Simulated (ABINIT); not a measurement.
A series of runs on PtSe2 (P-3m1).

```xyz
3
Lattice="3.7173 0.0000 0.0000 -1.8587 3.2193 0.0000 0.0000 0.0000 5.8201" Properties=species:S:1:pos:R:3 pbc="T T T"
Pt    0.0000    0.0000    0.0000
Se    1.8587    1.0731    4.5441
Se    0.0000    2.1462    1.2759
```

The cell is the Materials Project's (PBE, PBE+U or r2SCAN) relaxed one; the ions were relaxed with ABINIT. Spin-orbit coupling is left out unless a run names it.

Gaps on the mesh. One mesh (3×3×2), Godby-Needs plasmon pole, 125 bands in every cell; hydrostatic strain per length. The ions were relaxed in each strained cell. Program: ABINIT 10.8.3.

| run | strain (%) | LDA gap (eV) | G0W0 gap (eV) |
| --- | --- | --- | --- |
| -4 % | -4 | 0.289 | 0.809 |
| -3 % | -3 | 0.435 | 0.984 |
| -2 % | -2 | 0.569 | 1.144 |
| +0 % | 0 | 0.818 | 1.436 |
| +1 % | 1 | 0.936 | 1.574 |
| +2 % | 2 | 1.041 | 1.695 |
| +3 % | 3 | 1.145 | 1.809 |

**Question.** Fit the last column against the strain by a parabola and predict the withheld run, -1 % (strain = -1). How good is the prediction?

A parabola y = a + b x + c x² by least squares on 7 rows; the slopes between neighbouring rows, +0.1750, +0.1600, +0.1460, +0.1380, +0.1210 and +0.1140 eV per %, show how far the series bends.

G0W0: 1.439 +0.1379 x −0.0048 x² eV, with an r.m.s. residual of 0.002 eV. It predicts 1.296 eV; the run gave 1.298 eV, a miss of +0.002 eV, 0 % of the range of the series. The prediction is good.

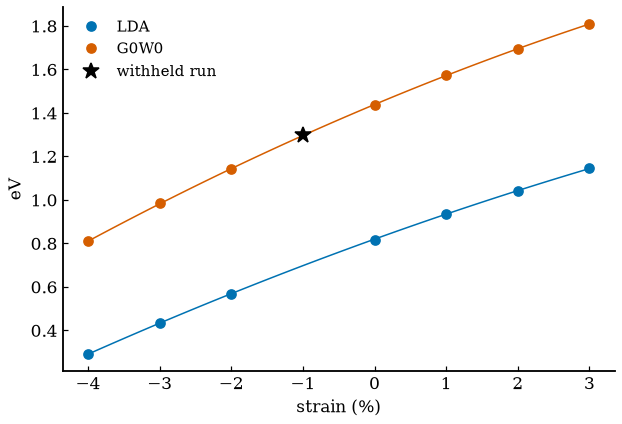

The fit and the withheld run.

At zero strain the slopes are +118 (LDA) and +138 (G0W0) meV per %. A change of 1 % in length is 3 % in volume, so the volume deformation potential of this gap is 4.60 eV in G0W0.

Limits: not at the basis limit; no spin polarisation; d states lean on the start; no spin-orbit coupling; coarse k mesh.

Wall times in the study that this comes from, which may hold more runs than are used here (ABINIT, LDA, PtSe2, 3 atoms, cutoff 48 Ha), on shared hosts:

| run | k-mesh | bands | screening cutoff | frequencies | hardware | runs | wall time |
| --- | --- | --- | --- | --- | --- | --- | --- |
| SCF | 6×6×4 | – | – | – | 8 MPI ranks of Arm Neoverse V2 | 8 | 39 to 42 s each |
| states at fixed density | 3×3×2 | 137 | – | – | 6 MPI ranks of Arm Neoverse V2 | 8 | 32 to 36 s each |
| screening | 3×3×2 | 125 | 4 Ha to 4.6 Ha | plasmon pole | 8 MPI ranks of Arm Neoverse V2 | 8 | 19 to 20 s each |
| G0W0 self-energy | 3×3×2 | 125 | 4 Ha to 4.6 Ha | plasmon pole | 8 MPI ranks of Arm Neoverse V2 | 8 | 5.3 to 6.9 s each |

Each time is that of one step. Some steps read the files of earlier runs, which need not all be listed here.

[Paths, hosts, dates, memory and timing lines, banners, echoed tables and standing remarks are left out of the program output.]

[Logs are printed without paths, hosts, clocks, repeated set-up lines and the standing remarks that a program may print on its own settings, such as how far it seeks lower states.]

[Runs of the session that timed out or met a known fault of the program may be left out.]

[Hosts, paths, dates, database ids (printed as entryN), source tags and the programs' standing remarks are cut or masked in the printed files.]

[G0W0 gaps are taken among the corrected bands and points alone; a level outside them can change the order at an edge.]

[Where the unnamed code stands beside ABINIT at settings called matched, ABINIT's density can come from a denser mesh and the files from another edition; pairs whose starting gaps differed by over 0.03 eV were left out, so agreement reads better than it is.]
